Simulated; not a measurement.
# The vacancy V_Cs in CsHgF3 (Pm-3m) at charge +1, part 3 of 3

One charge state (+1) of a vacancy in CsHgF3 (Pm-3m), run in a cell of 40 host atoms with 1 Cs taken out.

Plane-wave PAW DFT, PBEsol; relaxation and single points of a defect supercell at fixed charge in a uniform background.

So far. Step 2 (Relaxation, PBEsol): After 60 cycles the residual stands at 0.27, against 0.75 at cycle 31 and a least value of 0.092. The cap of 60 cycles in the input ended the loop.

## Step 4: Single point

Level of this step: plane-wave PAW DFT, PBEsol; single point of a charged defect supercell on the structure relaxed with PBEsol.

The relaxed structure is kept and the sampling changed to a 2×2×2 shifted mesh. This run also reports how far each state near the gap is spread, and the spin density at the nuclei.

The sampling is now a 2×2×2 shifted mesh.

Contents of qp1_M2.point/input.yaml:

```yaml
crystal:
  checkpoint: "../qp1_M2.relax_smeared.run"
  host: checkpoint
total_charge: 1
basis:
  ecutwfc: 420
  xc_grid: 2
hamiltonian:
  xc: pbesol
kpoints:
  mp_grid: { grid: [2, 2, 2], shift: [0.5, 0.5, 0.5] }
magnetization:
  spin_polarized: true
  initial_magnetization: 2
  spin_locking: { lock_magnetization: hard }
scf:
  occupations: { method: fermi_dirac, width: 0.01 }
  max_iter: 60
output:
  forces: true
  eigenvalues: true
  charged_corrections:
    epsilon: 3.33
    static_epsilon: 15.26
    defect_position: [0.5, 0.5, 0.5]
  eigenstates: { localisation: true }
  populations: true
  efg: {}
  band_densities: [{ bands: [v1, v1] }, { bands: [c1, c1] }]
  write_density: true
  write_potential: true
  volumetric_format: npy
checkpoint:
  read: "../qp1_M2.relax_smeared.run"
  write: "../qp1_M2.point.run"
  compress: false
  write_wavefunctions: false
  write_every: 100000
```

Started as:

```
dft run input.yaml --threads 4 --pin off --max-ram 6594MiB --backend cpu --events-out ev --progress --plain --runs-dir out
```

Numbers of over 12 decimals in the logs are rounded to 6 here.

The log of the run:

```text
[...]
crystal.checkpoint: the structure is that of <dir>, a `relax` run, at its step 10: its result, under pbesol at a charge of 1 e; 39 atoms read, 0 with a starting moment; crystal.structure_sha256 for this input is
Cs, Hg: output.efg is read without spin–orbit coupling, which moves field gradients at and beside such atoms by some per cent and up to a factor of two; PAW files take it under magnetization.noncollinear and magnetization.spin_orbit
[...]
Crystal: 39 atoms, lattice volume = 764.283 Å³
Basis set: ecut = 420 eV, 14939 PW (Γ), exchange–correlation on 128×128×128 points (8 copies of the dense FFT grid, shifted against one another)
Bands: 236, of which v1, the nominal top of the filled ones, is band 195 counted from 1 (194 counted from 0)
Symmetry: 1 space group operations
[...]
k-points: 4 of 8 (time reversal used)
[...]
Stability of the state it starts from, as read at its close in the collinear treatment: not read negative (Ritz values of 1 − χ₀K, real part plus size of imaginary part, from 0.87 to 0.98, by its mixing steps under no symmetry); [...]
Starting moments: Σ|m| = 2 μB on 39 of 39 sites; this step starts from the density that it was given
[...]
iter 1 solved again at ethr=1.62e-5 eV; its pass at ethr=3.10e-3 eV (dr2=6.32e-2 eV) is discarded
[...]
SCF iter  15: F=-167667.376474 eV  HF=-167667.376474 eV  |F-HF|=1.08e-9  |Δ(HF+E_count)|=   1.08e-9  Δρ=3.97e-7 (↑1.51e-7 ↓3.97e-7)  dr2=2.13e-9  dr2_m=2.11e-10  M=2.000 μB ∫|m|=2.223 μB  ethr=4.97e-12  ⟨swp⟩=6.0  Hψ=8416  notcnv=0
SCF 1 converged in 15 iterations: F = -167667.376474 eV  dr2 = 2.13e-9
[...]
WARN: The input density's exchange-correlation potential varies sharply where the density is thin. Do not read a vacuum level from v_tot or v_xc, or from such a field of the output density. [...]
SCF converged after 15 iterations
[...]
Magnetization: 2.0000 μB (196.0000 up, 194.0000 down)
Absolute magnetization: 2.2207 μB (∫|ρ↑−ρ↓|, with the PAW one-centre terms)
[...]
Per-site moments (μB) at R_I (Å): [(-0.000468419, 1.336272), (0.090386, 0.890293), (0.051706, 0.898224), [... 36 left out ...]
Free energy (F): -167667.376474 eV
[...]
Internal energy: -167667.375112 eV  (E = F + TS)
E sigma→0 (E₀):  -167667.375793 eV
Entropy (-TS):   -0.001363 eV (-0.035 meV/atom)
Fermi energy:    4.595417 (↑ 5.573884, ↓ 4.595413) eV
[...]
--- Forces (eV/Å), atoms counted from 1 ---
  atom   1  Cs    -0.00028627     0.00060128     0.00112448
  atom   2  Hg     0.03987012     0.04322383     0.04626914
  [... 6 atoms left out ...]
  atom   9  F     -0.03591144    -0.03530980    -0.04469093
  [... 5 atoms left out ...]
  atom  15  F     -0.02788510    -0.06844756    -0.03247045
  [... 3 atoms left out ...]
  atom  19  F     -0.03457955     0.03469135     0.04685160
  atom  20  F     -0.02896603     0.07201750     0.03293100
  [... 2 atoms left out ...]
  atom  23  F     -0.05698505    -0.02999324    -0.03411843
  [... 4 atoms left out ...]
  atom  28  F      0.06190931    -0.02845691     0.03385952
  atom  29  F      0.03621037    -0.03401077     0.04110823
  [... 7 atoms left out ...]
  atom  37  F     -0.05829841     0.02804922     0.03332872
  atom  38  F      0.03639279     0.03634198    -0.03764655
  atom  39  F      0.02736551    -0.06805481     0.03069733
  max |Σ_I F_I| component: 5.52e-6 eV/Å
--- PAW observables at the nuclei: V_zz in 10²¹ V/m², potentials from the cell's mean, atoms counted from 1 ---
  [... 16 lines on atoms farther from the defect left out ...]
  atom   9  F  V_zz =   +18.726791   η = 0.0478   by run symmetry: allowed
            electrostatic potential = -738.084331 V   contact ρ = 3111.134471 e/Å³   contact ρ_s (e/Å³): all electrons +0.078755, valence +0.183880
  [... 10 lines on atoms farther from the defect left out ...]
  atom  15  F  V_zz =   +16.407613   η = 0.0539   by run symmetry: allowed
[...]
atom  19  F  V_zz =   +18.724593   η = 0.0476   by run symmetry: allowed
[...]
atom  20  F  V_zz =   +16.389809   η = 0.0538   by run symmetry: allowed
[...]
atom  23  F  V_zz =   +16.650851   η = 0.0551   by run symmetry: allowed
[...]
atom  28  F  V_zz =   +16.687755   η = 0.0548   by run symmetry: allowed
[...]
atom  29  F  V_zz =   +18.732372   η = 0.0479   by run symmetry: allowed
[...]
atom  37  F  V_zz =   +16.666633   η = 0.0549   by run symmetry: allowed
[...]
atom  38  F  V_zz =   +18.736000   η = 0.0480   by run symmetry: allowed
[...]
atom  39  F  V_zz =   +16.328303   η = 0.0536   by run symmetry: allowed
[...]
--- Charged-cell corrections in eV (Makov–Payne, q = +1.000 e, ε = 3.330 of the electrons, 15.260 with the ions) ---
[...]
E_corr1          = +0.670962  (monopole, q²α_M/2εL)
  F Makov-Payne    = n/a  (the rows are of the electrons' constant alone; dft place-levels tells what screens the charge)
[...]
--- Band table (eV; the first three rows and the last of 8) ---
[...]
[... further k-points left out ...]
--- Löwdin populations: 39 sites ---
  site symbol       q [e]    m [muB]
     0     Cs      8.1781    -0.0013
     1     Hg     18.4915     0.0805
  [... 6 atoms left out ...]
     8      F      7.6137     0.0561
  [... 5 atoms left out ...]
    14      F      7.6415     0.0606
  [... 3 atoms left out ...]
    18      F      7.6137     0.0561
    19      F      7.6418     0.0609
  [... 2 atoms left out ...]
    22      F      7.6390     0.0551
  [... 4 atoms left out ...]
    27      F      7.6386     0.0540
    28      F      7.6136     0.0576
  [... 7 atoms left out ...]
    36      F      7.6388     0.0545
    37      F      7.6136     0.0577
    38      F      7.6423     0.0608
  spilling = 0.004336 (of n_electrons = 390.000000)
--- Band densities, each state counted as filled ---
  window                                       electrons  max residual (eV)  cut levels
  bands: [v1, v1]                    1.000000 + 1.000000             4.2e-7           0
  bands: [c1, c1]                    1.000000 + 1.000000             2.4e-6           0
```

Run time: 2.4 min. Hardware: 4 threads of Arm Neoverse V2, shared host; peak memory 3.6 GiB; 9.3 min of CPU time.

Under PBEsol at a 2×2×2 shifted mesh the largest force component on this structure is 0.07 eV/Å.

From eigenstates.tsv, first k-point; energies on the run's zero. The participation number counts the atoms that a state is spread over, of 39; bands count from 0.

| spin | band | energy (eV) | occupation | participation | largest share on | share |
| --- | --- | --- | --- | --- | --- | --- |
| down | 188 | 3.126 | 1.00 | 24.4 | F33 | 0.08 |
| down | 189 | 3.208 | 1.00 | 24.1 | F20 | 0.08 |
| down | 190 | 3.398 | 1.00 | 22.2 | Hg7 | 0.10 |
| down | 191 | 4.083 | 1.00 | 22.9 | Hg12 | 0.08 |
| down | 192 | 4.530 | 1.00 | 13.7 | Hg17 | 0.13 |
| down | 193 | 4.550 | 0.99 | 13.6 | Hg32 | 0.13 |
| down | 194 | 4.641 | 0.01 | 21.3 | Hg22 | 0.08 |
| down | 195 | 4.665 | 0.00 | 21.6 | Hg36 | 0.08 |
| down | 196 | 6.731 | 0.00 | 26.6 | Hg2 | 0.06 |
| down | 197 | 7.990 | 0.00 | 17.2 | Hg27 | 0.13 |
| down | 198 | 8.012 | 0.00 | 15.9 | Hg32 | 0.17 |
| up | 190 | 3.260 | 1.00 | 22.7 | Hg7 | 0.09 |
| up | 191 | 3.932 | 1.00 | 22.8 | Hg12 | 0.08 |
| up | 192 | 4.356 | 1.00 | 14.0 | Hg17 | 0.12 |
| up | 193 | 4.375 | 1.00 | 13.9 | Hg32 | 0.13 |
| up | 194 | 4.452 | 1.00 | 22.3 | Hg22 | 0.08 |
| up | 195 | 4.480 | 1.00 | 22.8 | Hg36 | 0.08 |
| up | 196 | 6.667 | 0.00 | 26.3 | Hg2 | 0.06 |
| up | 197 | 7.912 | 0.00 | 17.6 | Hg27 | 0.13 |
| up | 198 | 7.933 | 0.00 | 15.9 | Hg32 | 0.16 |
| up | 199 | 7.982 | 0.00 | 18.2 | Hg2 | 0.14 |
| up | 200 | 8.733 | 0.00 | 28.4 | Hg36 | 0.06 |

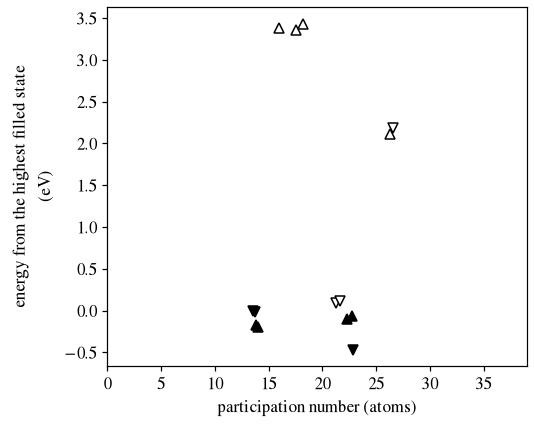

States next to the filling edge at the first k-point: energy against spread. Filled marks are occupied, open marks empty; triangles up and down are the spins.

Under PBEsol at the first k-point of a 2×2×2 shifted mesh, the highest filled state is spin down, spread over 14 of 39 atoms, and the lowest empty one, 0.09 eV above it, is spin down, spread over 21 of 39 atoms.

Löwdin populations of the atoms near the centre, and their excess over far atoms of the same element, which can also hold differences between inequivalent host sites (the log counts sites from 0):

| atom | distance from the centre (Å) | electrons | excess |
| --- | --- | --- | --- |
| F9 | 3.32 | 7.614 | -0.021 |
| F29 | 3.33 | 7.614 | -0.021 |
| F38 | 3.33 | 7.614 | -0.021 |
| F19 | 3.34 | 7.614 | -0.021 |
| F28 | 3.35 | 7.639 | 0.004 |
| F20 | 3.36 | 7.642 | 0.007 |
| F37 | 3.36 | 7.639 | 0.004 |
| F39 | 3.37 | 7.642 | 0.008 |

The largest moments in the atoms' spheres: Hg36 0.09, Hg22 0.09, Hg7 0.09, Hg12 0.09, Hg2 0.09, Hg17 0.09 μB.

Contact couplings A = (2/3) μ0 ge μB gN μN ρs / (2S h), for each element's most abundant magnetic isotope:

| atom | isotope | distance from the centre (Å) | contact spin density (e/Å³) | A (MHz) |
| --- | --- | --- | --- | --- |
| Hg36 | 199Hg | 3.93 | -5.36 | -321.6 |
| Hg22 | 199Hg | 3.93 | -5.35 | -321.2 |
| Hg7 | 199Hg | 3.92 | -5.24 | -314.3 |
| Hg12 | 199Hg | 3.94 | -5.24 | -314.2 |
| Hg2 | 199Hg | 3.93 | -5.22 | -313.2 |
| Hg17 | 199Hg | 3.92 | -5.20 | -311.9 |
| Hg32 | 199Hg | 3.94 | -5.17 | -310.2 |
| Hg27 | 199Hg | 3.92 | -5.16 | -309.8 |
| F34 | 19F | 5.40 | 0.0906 | 28.2 |
| F24 | 19F | 5.41 | 0.0904 | 28.2 |

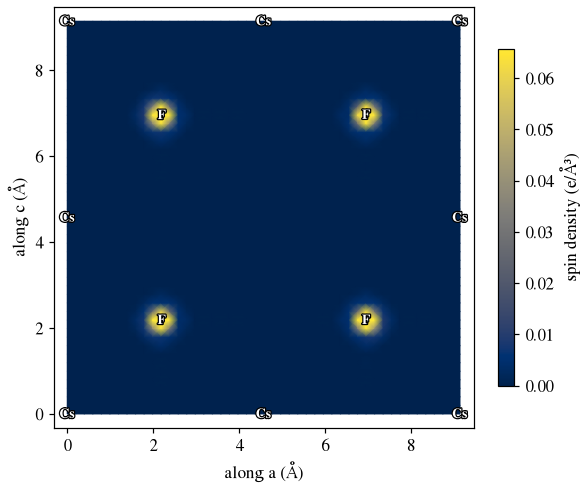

Spin density in the ac plane at fractional y = 0.500, through the centre, with atoms of Cs and F within 0.45 Å of it.

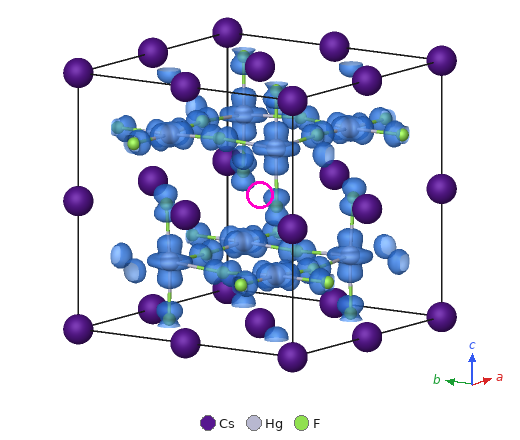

Surface of spin density = 0.022 e/Å³, which holds about 70 % of the integral of its size. A ring marks the centre wherever it is empty.

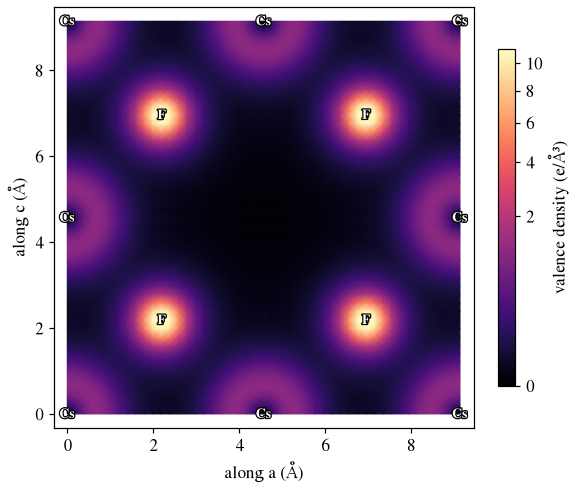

Valence density in the ac plane at fractional y = 0.500, through the centre, with atoms of Cs and F within 0.45 Å of it. It is the smooth field of the valence electrons, not physical close to the nuclei. The colour scale is stretched toward low values.

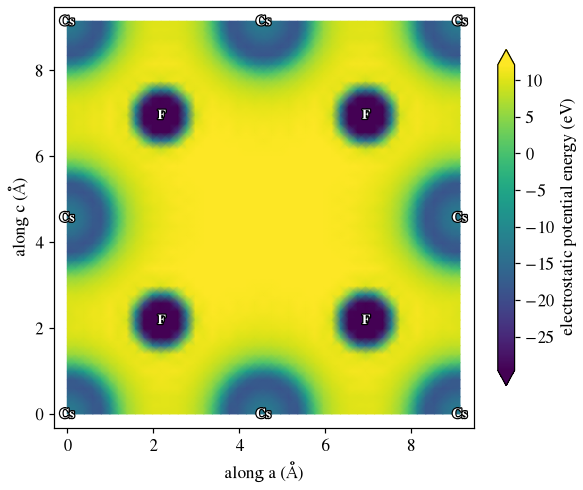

Electrostatic potential energy in the ac plane at fractional y = 0.500, through the centre, with atoms of Cs and F within 0.45 Å of it. With pseudopotentials it is smooth inside the atoms' cores, unlike the true potential.

From the caveats of place-levels on the PBEsol run of this state at a 2×2×2 shifted mesh, each cut to its opening words:

- charge +1 (2 μB): how wide its charge is, is not read beside other atoms or cores, and a band state would take no correction
- charge +1 (2 μB): a band-filling correction moves a carrier to the host's band edge, which changes its energy by -0.498 eV
- charge +1 (2 μB): the host's ions (past the first shell or, of a walk that freed a part, those that it held) aren't shown at rest: they stand up to 0.243 Å off their sites, 0.81 [...]

## Step 5: Results

* charge: +1
* total moment: 2.00 μB, locked in the input
* energy gained in the first finished relaxation of this state as set up: 1.40 eV, from the randomly displaced start
* largest displacement from the ideal sites: 0.24 Å
* atoms nearest to the centre: F 3.32, F 3.33, F 3.33, F 3.34, F 3.35, F 3.36, F 3.36, F 3.37, F 3.37, F 3.38, F 3.38, F 3.38 Å
* highest filled state at the first k-point: spin down, spread over 14 of 39 atoms
* lowest empty state at the first k-point: 0.09 eV above it, spin down, spread over 21 of 39 atoms
* largest moment in an atom's sphere: 0.09 μB on Hg36; 7 others come within a tenth of that

What this shows: At charge +1 the cell relaxes by 1.40 eV from its start (a figure that depends in part on that start) in its first finished relaxation; after the last one (PBEsol) atoms stand up to 0.24 Å from the ideal sites; at the first k-point the highest filled state is spread over 14 of 39 atoms and the lowest empty one lies 0.09 eV above it. place-levels (PBEsol) holds charge +1 at 2 μB (lowest) and 0 μB (0.04 eV over the lowest), and puts (+1/0) at 0.00 eV (with band filling) above the valence top, with a gap of 0.53 eV. The energy fell by 1.400 eV from the randomly displaced start; against the sites as typed, F4 ends farthest off, by 0.24 Å, once the mean shift is taken out. Under PBEsol at a 2×2×2 shifted mesh, the place-levels run that reads this state adds a band-filling term of -0.50 eV, which it does where it finds carriers beyond a band edge of the host. Under PBEsol the spin or a carrier reads as spread out; as far as it is, those hyperfine couplings shrink as the cell grows and aren't those of a centre alone. Fixed occupations did not converge here, and a width of 0.01 eV did. Keep in mind: PBEsol makes the gap too small and tends to spread out bound carriers; spin–orbit coupling, which can matter with heavy atoms, is left out.

[Logs are printed without paths, hosts, clocks, repeated set-up lines and the standing remarks that a program may print on its own settings, such as how far it seeks lower states.]

[Hosts, paths, dates, database ids (printed as entryN), source tags and the programs' standing remarks are cut or masked in the printed files.]

[A defect's name tells the site on which it was built; relaxed atoms can leave that site.]

[For some hosts the program warned that the k-mesh of the response run may be too coarse for force constants and the static dielectric constant; such warnings are not shown here.]
